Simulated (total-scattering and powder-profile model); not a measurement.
# Distances between atoms in Al₂Mo₃C: the function G(r)

Al₂Mo₃C (space group P4₁32, No. 213), with a = 6.854 Å (computed by DFT). Total scattering of neutrons by this structure would give the G(r) below, computed and cut at Q = 25 Å⁻¹.

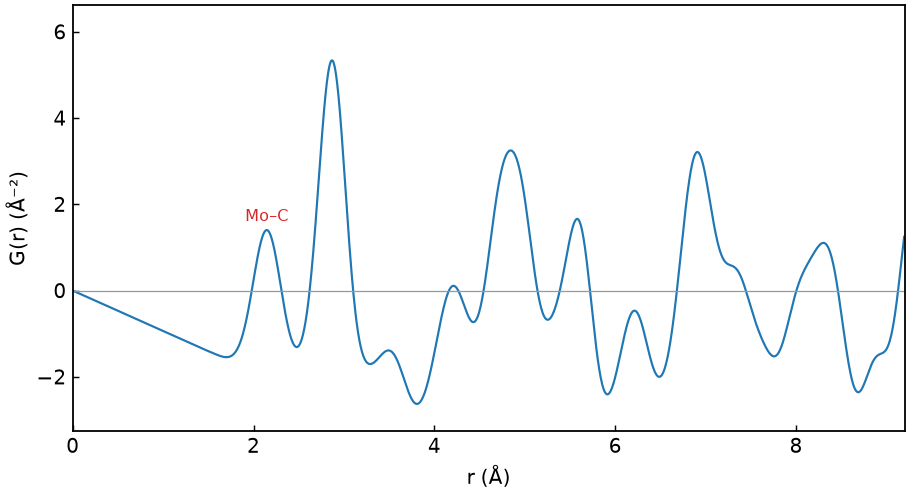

The first peak, at 2.15 Å, comes from Mo–C pairs: in the structure Mo has two C neighbours at 2.15 Å. Next come Al–Al pairs at 2.55 Å. Below the first distance there are no pairs, so G(r) falls along −4πρ₀r, here with ρ₀ = 0.075 atoms/Å³.

| pair | distance (Å) | neighbours per first atom |
| --- | --- | --- |
| Mo–C | 2.15 | 2 |
| Al–Al | 2.55 | 3 |
| Al–Mo | 2.82 to 2.91 | 9 |
| Mo–Mo | 2.87 to 2.91 | 6 |
| Al–C | 3.33 | 3 |
| Mo–Mo | 3.55 | 2 |
| Al–C | 3.66 | 1 |
